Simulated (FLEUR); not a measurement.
# Magnetic state of Mn2Ga2S5 from several starts

A self-consistent run ends on one state, which hangs on the start. Several orders of Mn2Ga2S5 are started in FLEUR and their energies compared.

Main program and level: FLEUR MaX-R8.1; PBE with U = 4 eV on Mn d; all-electron FLAPW, Dirac cores, scalar-relativistic bands.

## Step 1: Starting point

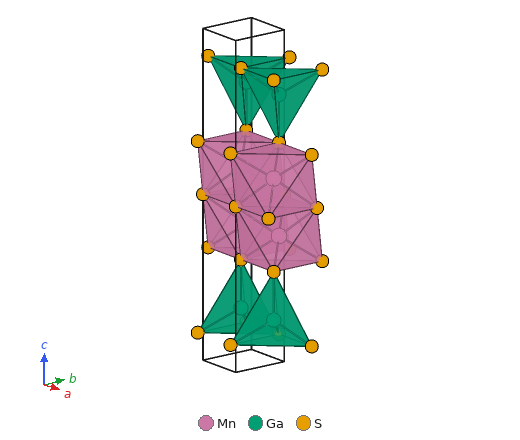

The cell as given, slightly off an axis (manganese pink, gallium teal, sulfur orange). 2×1×1 cells are drawn. Some periodic images of atoms are drawn too.

As a file:

```cif
data_structure
_symmetry_space_group_name_H-M 'P-3m1'
_symmetry_Int_Tables_number 164
_cell_length_a 3.7280
_cell_length_b 3.7280
_cell_length_c 15.3335
_cell_angle_alpha 90.000
_cell_angle_beta 90.000
_cell_angle_gamma 120.000
_cell_volume 184.55
loop_
_atom_site_label
_atom_site_type_symbol
_atom_site_symmetry_multiplicity
_atom_site_Wyckoff_symbol
_atom_site_fract_x
_atom_site_fract_y
_atom_site_fract_z
_atom_site_occupancy
Mn1 Mn 2 d 0.33333 0.66667 0.40190 1
Ga1 Ga 2 d 0.33333 0.66667 0.82860 1
S1 S 1 b 0.00000 0.00000 0.50000 1
S2 S 2 d 0.33333 0.66667 0.68311 1
S3 S 2 d 0.33333 0.66667 0.10589 1
```

The cell comes from a database of computed structures and need not be the stable phase.

## Step 2: Order 1, typed as ferro ++

The parallel start comes first: it shows whether parallel moments hold. The U counters the self-interaction that shrinks the moments of a localised shell.

inpgen writes inp.xml from crystal.txt; cutoffs, mixing, functional, smearing and local orbitals are then set in the file. The k list default-1 (kpts.xml, not shown) is a Γ-centred 8×8×2 mesh; where the ranks do not divide the number of points, some are split in two of half the weight.

inp.xml

```
<?xml version="1.0" encoding="UTF-8" standalone="no"?>
<fleurInput fleurInputVersion="0.39">
   <comment>
      Mn2Ga2S5
   </comment>
   <calculationSetup>
      <cutoffs Kmax="4.4" Gmax="13.2" GmaxXC="13.2" numbands="0"/>
      <scfLoop itmax="120" minDistance="0.0001" maxIterBroyd="15" imix="Anderson" alpha="0.05" precondParam="0.0" spinf="2.0" sdNocoIR="T"/>
      <coreElectrons ctail="T" frcor="F" kcrel="0" coretail_lmax="0"/>
      <xcFunctional name="pbe" relativisticCorrections="F"/>
      <magnetism jspins="2"/>
      <soc l_soc="F" theta="0.0" phi="0.0" spav="F"/>
      <expertModes spex="0" secvar="F"/>
      <geometryOptimization l_f="F" forcealpha="1.0" forcemix="BFGS" epsdisp="0.00001" epsforce="0.00001"/>
      <ldaU l_linMix="F" mixParam="0.05" spinf="1.0"/>
   </calculationSetup>
   <cell>
      <bzIntegration valenceElectrons="86.0" mode="hist" fermiSmearingEnergy="0.00183747">
         <kPointListSelection listName="default-1"/>
         <xi:include xmlns:xi="http://www.w3.org/2001/XInclude" href="kpts.xml"> </xi:include>
      </bzIntegration>
      <xi:include xmlns:xi="http://www.w3.org/2001/XInclude" href="sym.xml"> </xi:include>
      <bulkLattice scale="1.0">
         <bravaisMatrix>
            <row-1>    7.0448129912807396     0.0000000000377945     0.0000000000000000</row-1>
            <row-2>   -3.5224064956876129     6.1009870153455434     0.0000000000000000</row-2>
            <row-3>    0.0000000000000000     0.0000000000000000    28.9760323836046148</row-3>
         </bravaisMatrix>
      </bulkLattice>
   </cell>
   <atomSpecies>
      <species name="Manganese 4.501" element="Mn" atomicNumber="25">
         <mtSphere radius="2.8" gridPoints="925" logIncrement="0.013"/>
         <atomicCutoffs lmax="10" lnonsphr="8"/>
         <electronConfig flipSpins="F">
            <coreConfig>(1s1/2) (2s1/2) (2p1/2) (2p3/2)</coreConfig>
            <valenceConfig>(3s1/2) (3p1/2) (3p3/2) (4s1/2) (3d3/2) (3d5/2)</valenceConfig>
            <stateOccupation state="(3d3/2)" spinUp="1.7505" spinDown="0.2495"/>
            <stateOccupation state="(3d5/2)" spinUp="3.0" spinDown="0.0"/>
         </electronConfig>
         <energyParameters s="4" p="4" d="3" f="4"/>
         <ldaU l="2" U="4.0" J="0.0" l_amf="F"/>
         <lo type="SCLO" l="0" n="3" eDeriv="0"/>
         <lo type="SCLO" l="1" n="3" eDeriv="0"/>
      </species>
      <species name="Gallium (Ga)" element="Ga" atomicNumber="31">
         <mtSphere radius="2.49" gridPoints="823" logIncrement="0.015"/>
         <atomicCutoffs lmax="10" lnonsphr="8"/>
         <electronConfig flipSpins="F">
            <coreConfig>(1s1/2) (2s1/2) (2p1/2) (2p3/2) (3s1/2) (3p1/2) (3p3/2)</coreConfig>
            <valenceConfig>(4s1/2) (3d3/2) (3d5/2) (4p1/2) (4p3/2)</valenceConfig>
            <stateOccupation state="(4p1/2)" spinUp="0.166667" spinDown="0.166667"/>
            <stateOccupation state="(4p3/2)" spinUp="0.333333" spinDown="0.333333"/>
         </electronConfig>
         <energyParameters s="4" p="4" d="3" f="4"/>
      </species>
      <species name="Sulfur (S)" element="S" atomicNumber="16">
         <mtSphere radius="1.62" gridPoints="537" logIncrement="0.021"/>
         <atomicCutoffs lmax="6" lnonsphr="4"/>
         <electronConfig flipSpins="F">
            <coreConfig>(1s1/2) (2s1/2) (2p1/2) (2p3/2)</coreConfig>
            <valenceConfig>(3s1/2) (3p1/2) (3p3/2)</valenceConfig>
            <stateOccupation state="(3p1/2)" spinUp="0.666667" spinDown="0.666667"/>
            <stateOccupation state="(3p3/2)" spinUp="1.333333" spinDown="1.333333"/>
         </electronConfig>
         <energyParameters s="3" p="3" d="3" f="4"/>
      </species>
   </atomSpecies>
   <atomGroups>
      <atomGroup species="Manganese 4.501">
         <relPos label="                   1">1.000/3.000 -1.000/3.000 .4018990000</relPos>
         <relPos label="                   2">-1.000/3.000 1.000/3.000 -.4018990000</relPos>
         <force calculate="T" relaxXYZ="TTT"/>
      </atomGroup>
      <atomGroup species="Gallium (Ga)">
         <relPos label="                   3">1.000/3.000 -1.000/3.000 -.1713960000</relPos>
         <relPos label="                   4">-1.000/3.000 1.000/3.000 .1713960000</relPos>
         <force calculate="T" relaxXYZ="TTT"/>
      </atomGroup>
      <atomGroup species="Sulfur (S)">
         <relPos label="                   5">.0000000000 .0000000000 1.000/2.000</relPos>
         <force calculate="T" relaxXYZ="TTT"/>
      </atomGroup>
      <atomGroup species="Sulfur (S)">
         <relPos label="                   6">1.000/3.000 -1.000/3.000 -.3168900000</relPos>
         <relPos label="                   7">-1.000/3.000 1.000/3.000 .3168900000</relPos>
         <force calculate="T" relaxXYZ="TTT"/>
      </atomGroup>
      <atomGroup species="Sulfur (S)">
         <relPos label="                   8">1.000/3.000 -1.000/3.000 .1058920000</relPos>
         <relPos label="                   9">-1.000/3.000 1.000/3.000 -.1058920000</relPos>
         <force calculate="T" relaxXYZ="TTT"/>
      </atomGroup>
   </atomGroups>
   <output dos="F" band="F" slice="F">
      <bandDOS minEnergy="-.5*Htr" maxEnergy="0.5*Htr" sigma="0.015" storeEVData="T"/>
      <plotting iplot="0" polar="F">
         <plot TwoD="T" vec1="  1.0  0.0  0.0" vec2="  0.0  1.0  0.0" vec3="  0.0  0.0  1.0" zero="  0.0  0.0  0.0" file="plot"/>
      </plotting>
      <moessbauerParams electricFieldGradient="F" isomerShift="F" coreHyperfine="F" valenceHyperfine="F"/>
   </output>
</fleurInput>
```

crystal.txt

```
Mn2Ga2S5
&input film=F cartesian=F /
3.72795449011  0.00000000002  0.00000000000
-1.86397724508  3.22850329258  0.00000000000
0.00000000000  0.00000000000  15.33345600000
1.8897261246
1.0 1.0 1.0

9
25 0.33333333333  0.66666666667  0.40189900000 : 4.501
25 0.66666666667  0.33333333333  0.59810100000 : 4.501
31 0.33333333333  0.66666666667  0.82860400000
31 0.66666666667  0.33333333333  0.17139600000
16 0.00000000000  0.00000000000  0.50000000000
16 0.33333333333  0.66666666667  0.68311000000
16 0.66666666667  0.33333333333  0.31689000000
16 0.33333333333  0.66666666667  0.10589200000
16 0.66666666667  0.33333333333  0.89410800000

&kpt div1=8 div2=8 div3=2 gamma=T /
```

On the command line:

```bash
$ OMP_NUM_THREADS=1 inpgen -f crystal.txt > inpgen.log  # inp.xml is then edited as shown
$ OMP_NUM_THREADS=1 mpirun -n 4 fleur_MPI > fleur.log
```

Output:

```text
Welcome to FLEUR        (www.flapw.de)
      MaX-Release 8.1          (www.max-centre.eu)

 ========== k-point set info ==========
 Selected k-point list: default-1
 k-point list type: mesh
 8 x 8 x 2
 Number of k points: 20

 ------------Calculation Setup---------------------------
 Number of MPI-tasks      :            4
 Number of PE/node        :            4
 Number of OMP-threads    :            1
 k-points in parallel     :            4
 pe's per k-point         :            1
 No of k-point loops      :            5
 Eigenvalue solver        :       lapack
 Number of basis functions:         1876
 Approximate size of matrices (H+S) per k-point:         0.052 GB
 --------------------------------------------------------
 no density matrix found ... skipping LDA+U
 Reset of history
 Iteration:     1   Distance:       8.62663388 me/bohr^3
 Iteration:     2   Distance:       8.12941867 me/bohr^3
 Iteration:     3   Distance:       7.45242088 me/bohr^3
 Iteration:     4   Distance:       4.37717590 me/bohr^3
 Iteration:     5   Distance:       3.78810664 me/bohr^3
 Iteration:     6   Distance:       3.30205970 me/bohr^3
 Iteration:     7   Distance:       2.05557677 me/bohr^3
 Iteration:     8   Distance:       0.99994717 me/bohr^3
 Iteration:     9   Distance:       0.62037193 me/bohr^3
 Iteration:    10   Distance:       0.33318525 me/bohr^3
 Iteration:    11   Distance:       0.17704109 me/bohr^3
 Iteration:    12   Distance:       0.14231154 me/bohr^3
 Iteration:    13   Distance:       0.07648042 me/bohr^3
 Iteration:    14   Distance:       0.05294226 me/bohr^3
 Iteration:    15   Distance:       0.04150947 me/bohr^3
 Iteration:    16   Distance:       0.01028055 me/bohr^3
 Iteration:    17   Distance:       0.00831828 me/bohr^3
 Iteration:    18   Distance:       0.00694046 me/bohr^3
 Iteration:    19   Distance:       0.00375931 me/bohr^3
 Iteration:    20   Distance:       0.00218172 me/bohr^3
 Iteration:    21   Distance:       0.00193193 me/bohr^3
 Iteration:    22   Distance:       0.00069528 me/bohr^3
 Iteration:    23   Distance:       0.00031456 me/bohr^3
 Iteration:    24   Distance:       0.00013468 me/bohr^3
 Iteration:    25   Distance:       0.00011212 me/bohr^3
 Iteration:    26   Distance:       0.00004908 me/bohr^3

 ********************************************************************
 Run finished successfully
 Stop message:
   all done
 ********************************************************************

--- out.xml (last complete iteration) ---
<iteration numberForCurrentRun="   26" overallNumber="   26">
         [... left out ...]
         <bandgap value="0.1506706816" units="eV"/>
         <sumValenceSingleParticleEnergies value="-36.3206980685" units="Htr"/>
         <FermiEnergy value="0.2250651715" units="Htr"/>
         <valenceDensity>
            <mtCharges spin="1">
               <mtCharge atomType="1" total="9.5501856" s="1.2504112" p="3.3056337" d="4.9343993" f="0.0447517"/>
               <mtCharge atomType="2" total="5.9751687" s="0.4622482" p="0.4547039" d="5.0275991" f="0.0220998"/>
               <mtCharge atomType="3" total="1.3001327" s="0.4798642" p="0.8112357" d="0.0085900" f="0.0003951"/>
               <mtCharge atomType="4" total="1.2935031" s="0.4792846" p="0.8043418" d="0.0093043" f="0.0005022"/>
               <mtCharge atomType="5" total="1.2655284" s="0.4836444" p="0.7751679" d="0.0064303" f="0.0002495"/>
            </mtCharges>
            <mtCharges spin="2">
               <mtCharge atomType="1" total="4.8470408" s="1.1881970" p="3.2527238" d="0.3496319" f="0.0413754"/>
               <mtCharge atomType="2" total="5.9530391" s="0.4517365" p="0.4460412" d="5.0256293" f="0.0213345"/>
               <mtCharge atomType="3" total="1.2445608" s="0.4648275" p="0.7774730" d="0.0021642" f="0.0000890"/>
               <mtCharge atomType="4" total="1.2610495" s="0.4680519" p="0.7881471" d="0.0045653" f="0.0002457"/>
               <mtCharge atomType="5" total="1.2538403" s="0.4829152" p="0.7644518" d="0.0061928" f="0.0002440"/>
            </mtCharges>
            <spinDependentCharge spin="1" total="47.9961095" interstitial="10.5272051" mtSpheres="37.4689044"/>
            <spinDependentCharge spin="2" total="38.0038905" interstitial="10.1293905" mtSpheres="27.8745000"/>
            <totalCharge value="86.0000000000"/>
         </valenceDensity>
         [... left out ...]
         <allElectronCharges>
            <spinDependentCharge spin="1" total="100.9961095" interstitial="10.5356669" mtSpheres="90.4604426"/>
            <spinDependentCharge spin="2" total="91.0038905" interstitial="10.1378409" mtSpheres="80.8660496"/>
            <totalCharge value="191.9999999465"/>
         </allElectronCharges>
         <magneticMomentsInMTSpheres units="muBohr">
            <globalMagMoment atomType="1" vec="0.00000   0.00000   4.70314"/>
            <localMagMoment atomType="1" vec="0.00000   0.00000   4.70314"/>
            <globalMagMoment atomType="2" vec="0.00000   0.00000   0.02213"/>
            <localMagMoment atomType="2" vec="0.00000   0.00000   0.02213"/>
            <globalMagMoment atomType="3" vec="0.00000   0.00000   0.05557"/>
            <localMagMoment atomType="3" vec="0.00000   0.00000   0.05557"/>
            <globalMagMoment atomType="4" vec="0.00000   0.00000   0.03245"/>
            <localMagMoment atomType="4" vec="0.00000   0.00000   0.03245"/>
            <globalMagMoment atomType="5" vec="0.00000   0.00000   0.01169"/>
            <localMagMoment atomType="5" vec="0.00000   0.00000   0.01169"/>
         </magneticMomentsInMTSpheres>
         <moessbauerParams unitsHFF="kG" unitsIS="e/bohr^3" unitsEFG="Htr/bohr^2">
         </moessbauerParams>
         <totalEnergy value="    -8201.6613237816" units="Htr">
            <sumOfEigenvalues value="    -4697.7862241409">
               <coreElectrons value="-4661.4655260724"/>
               <valenceElectrons value="-36.3206980685"/>
            </sumOfEigenvalues>
            <densityCoulombPotentialIntegral value="-12515.1709078648"/>
            <densityEffectivePotentialIntegral value="-13013.8509586458"/>
            <chargeDenXCDenIntegral value="-384.4899644458"/>
            <FockExchangeEnergyValence value="0.0000000000"/>
            <FockExchangeEnergyCore value="0.0000000000"/>
            <atomTypeDependentContributions atomType="1">
               <electronNucleiInteractionDifferentMTs value="2766.9311262093"/>
               <MadelungTerm value="-11.7642503080"/>
            </atomTypeDependentContributions>
            <atomTypeDependentContributions atomType="2">
               <electronNucleiInteractionDifferentMTs value="4682.6013366323"/>
               <MadelungTerm value="-18.3467571810"/>
            </atomTypeDependentContributions>
            <atomTypeDependentContributions atomType="3">
               <electronNucleiInteractionDifferentMTs value="464.0441676771"/>
               <MadelungTerm value="-15.5325443110"/>
            </atomTypeDependentContributions>
            <atomTypeDependentContributions atomType="4">
               <electronNucleiInteractionDifferentMTs value="928.2318094604"/>
               <MadelungTerm value="-30.7422222499"/>
            </atomTypeDependentContributions>
            <atomTypeDependentContributions atomType="5">
               <electronNucleiInteractionDifferentMTs value="927.7432675909"/>
               <MadelungTerm value="-30.4352821094"/>
            </atomTypeDependentContributions>
            <dftUCorrection value="-0.7221238210"/>
            <tkbTimesEntropy value="0.0000856489"/>
            <freeEnergy value="-8201.6614094305"/>
            <extrapolationTo0K value="-8201.6613666061"/>
         </totalEnergy>
         <ldaUDensityMatrix>
            <densityMatrixFor spin="1" atomType="1" uIndex="1" l="2" U="4.00000000" J="0.00000000">
               (+0.98402,+0.00000) (+0.00000,+0.00000) (+0.00000,+0.00000) (+0.00000,-0.01913) (+0.00000,+0.00000)
               (+0.00000,+0.00000) (+0.99901,+0.00000) (+0.00000,+0.00000) (+0.00000,+0.00000) (+0.00000,+0.01913)
               (+0.00000,+0.00000) (+0.00000,+0.00000) (+0.96833,+0.00000) (+0.00000,+0.00000) (+0.00000,+0.00000)
               (+0.00000,+0.01913) (+0.00000,+0.00000) (+0.00000,+0.00000) (+0.99901,+0.00000) (+0.00000,+0.00000)
               (+0.00000,+0.00000) (+0.00000,-0.01913) (+0.00000,+0.00000) (+0.00000,+0.00000) (+0.98402,+0.00000)
            </densityMatrixFor>
            <densityMatrixFor spin="2" atomType="1" uIndex="1" l="2" U="4.00000000" J="0.00000000">
               (+0.06530,+0.00000) (+0.00000,+0.00000) (+0.00000,+0.00000) (+0.00000,-0.05478) (+0.00000,+0.00000)
               (+0.00000,+0.00000) (+0.09944,+0.00000) (+0.00000,+0.00000) (+0.00000,+0.00000) (+0.00000,+0.05478)
               (+0.00000,+0.00000) (+0.00000,+0.00000) (+0.02015,+0.00000) (+0.00000,+0.00000) (+0.00000,+0.00000)
               (+0.00000,+0.05478) (+0.00000,+0.00000) (+0.00000,+0.00000) (+0.09944,+0.00000) (+0.00000,+0.00000)
               (+0.00000,+0.00000) (+0.00000,-0.05478) (+0.00000,+0.00000) (+0.00000,+0.00000) (+0.06530,+0.00000)
            </densityMatrixFor>
         </ldaUDensityMatrix>
         <ldaUDensityMatrixConvergence>
            <distance spin="1" distance="0.000003"/>
            <distance spin="2" distance="0.000001"/>
         </ldaUDensityMatrixConvergence>
         <densityConvergence units="me/bohr^3">
            <chargeDensity spin="1" distance="0.0000406252"/>
            <chargeDensity spin="2" distance="0.0000190006"/>
            <overallChargeDensity distance="0.0000490783"/>
            <spinDensity distance="0.0000401767"/>
         </densityConvergence>
      </iteration>
```

The job ended after 12 min (4 MPI ranks of Arm Neoverse V1, shared host; peak memory 0.88 GiB).

Spin moment in the muffin-tin sphere by atom:

```csv
atom,spin moment in the muffin-tin sphere (μB)
Mn1,4.70
Mn2,4.70
Ga3,0.02
Ga4,0.02
S5,0.06
S6,0.03
S7,0.03
S8,0.01
S9,0.01
```

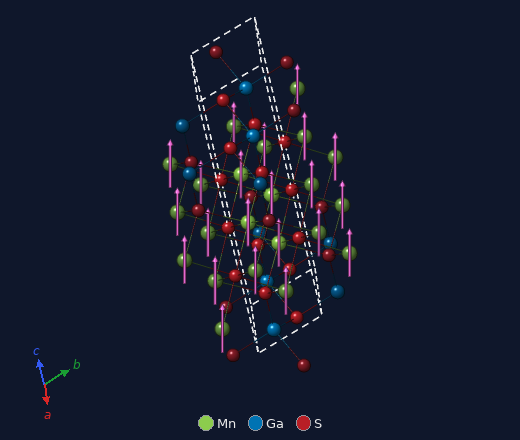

Spin moment in the muffin-tin sphere as arrows, the longest 4.70 μB. Up and down stand for the sign. Arrows give size and sign along the axis of quantisation, drawn up and down the page. 2×1×1 cells are drawn. Some periodic images of atoms are drawn too.

This step gave:

```
free energy                                                       : -223178.5765 eV
program's band gap on this mesh (in a metal only a level spacing) : 0.1507 eV
magnetization                                                     : 9.992 μB
final state                                                       : ferromagnetic
```

After 26 cycles the largest moment stands at 4.70 μB.

[end of part 1 of 3]

[Logs and program files are shortened in this print: banners, set-up blocks, solver, clock and traceback lines can be left out without a mark of their own.]

[Logs are printed without paths, hosts, clocks, repeated set-up lines and the standing remarks that a program may print on its own settings, such as how far it seeks lower states.]

[Hosts, paths, dates, database ids (printed as entryN), source tags and the programs' standing remarks are cut or masked in the printed files.]

[Where a cell is said to come from a database of computed structures, the database is the Materials Project.]
